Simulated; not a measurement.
System: KS₇, space group Fm-3m, 8 atoms in the cell.

```xyz
8
Lattice="0.0000 4.1549 4.1549 4.1549 0.0000 4.1549 4.1549 4.1549 0.0000" Properties=species:S:1:pos:R:3 pbc="T T T"
K     0.0000    0.0000    0.0000
S     0.0000    2.0775    2.0775
S     4.1549    2.0775    2.0775
S     2.0775    0.0000    2.0775
S     2.0775    4.1549    2.0775
S     2.0775    2.0775    0.0000
S     2.0775    2.0775    4.1549
S     4.1549    4.1549    4.1549
```

DFT PBE, scalar-relativistic, plane waves, PAW, no spin polarisation, 8×8×8 k mesh, 420 eV cutoff, Gaussian smearing of 0.1 eV.

What does the calculation give for the electronic structure? The path is Γ–X–U|K–Γ–L–W–X.

A metal: 7 bands cross the Fermi level along this path. Bands cross the Fermi level on Γ–X, K–Γ, Γ–L, L–W and W–X, and not on X–U. At X the nearest levels lie 1.43 eV below and 0.60 eV above the Fermi level.

The structure is an invented one, so it need not be a known or stable phase.

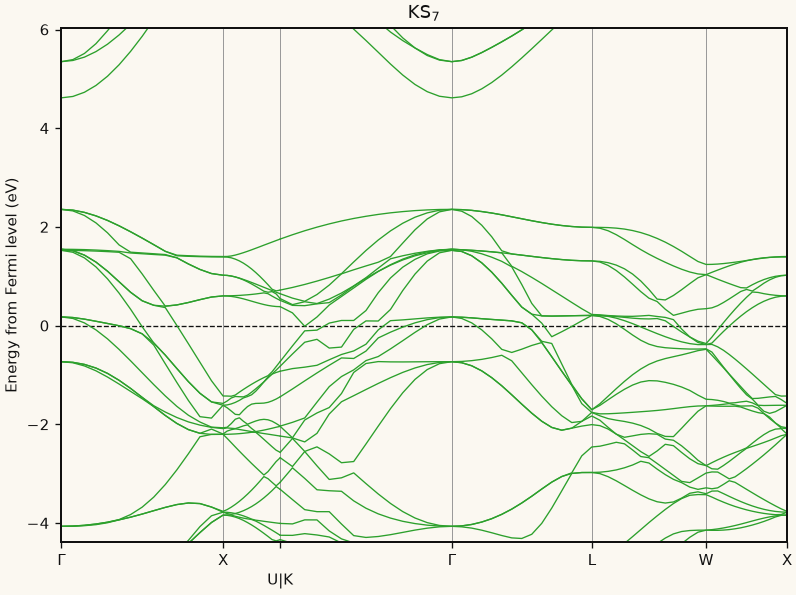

Band structure. Energies are counted from the Fermi level.

The PBE single point behind this (8 atoms in its input) took 55 s (wall time) on one thread of Arm Neoverse V2, with a peak memory of 0.55 GiB. Command: `dft run input.yaml --threads 1 --pin off --max-ram 2048MiB --backend cpu --events-out ev --progress --plain --runs-dir out`. The host was shared, so the time is rough. The program was a development build.
